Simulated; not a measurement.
# V vacancy in Li₃VO₄: how the atoms around it move

A V vacancy in Li₃VO₄, a crystal with space group Pmn2₁: charge state −4, in a supercell of 63 atoms whose total spin moment was set to 1 μB. The atoms were relaxed with PBEsol.

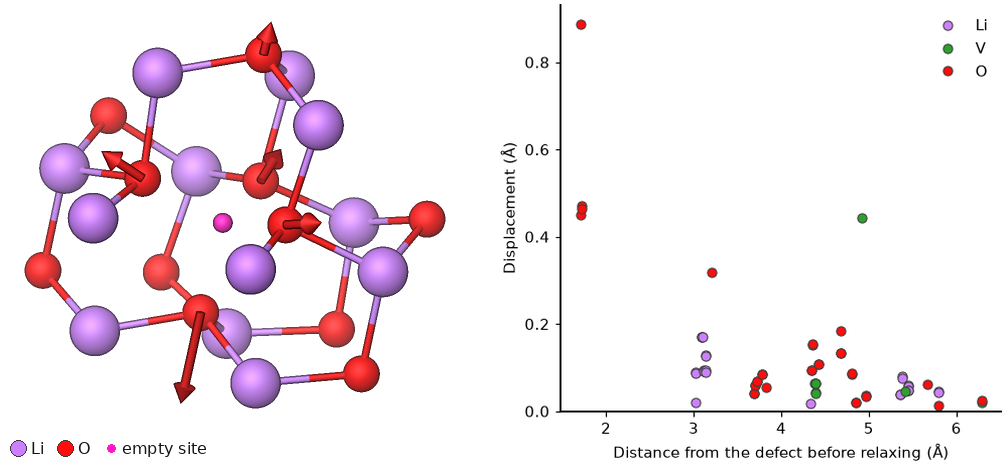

Left: the surroundings of the defect before relaxing, with arrows 2 times as long as the displacements. Right: how far each atom moves.

The nearest neighbours of the empty site are four O. Their distance from it grows from 1.71 to 2.28 Å on average. They don't all do so alike: afterwards they lie between 2.15 and 2.60 Å away. The largest displacement is 0.89 Å; beyond 4.8 Å, half the shortest distance between a defect and its periodic image, no atom moves by more than 0.45 Å.

Cost of the run (relaxation of atoms, PBEsol, spin-polarised, Li24V7O32, 63 atoms, charge -4, k-mesh 1×1×1, cutoff 420 eV): 7.6 min of wall time on 4 threads of Arm Neoverse V1, shared host.
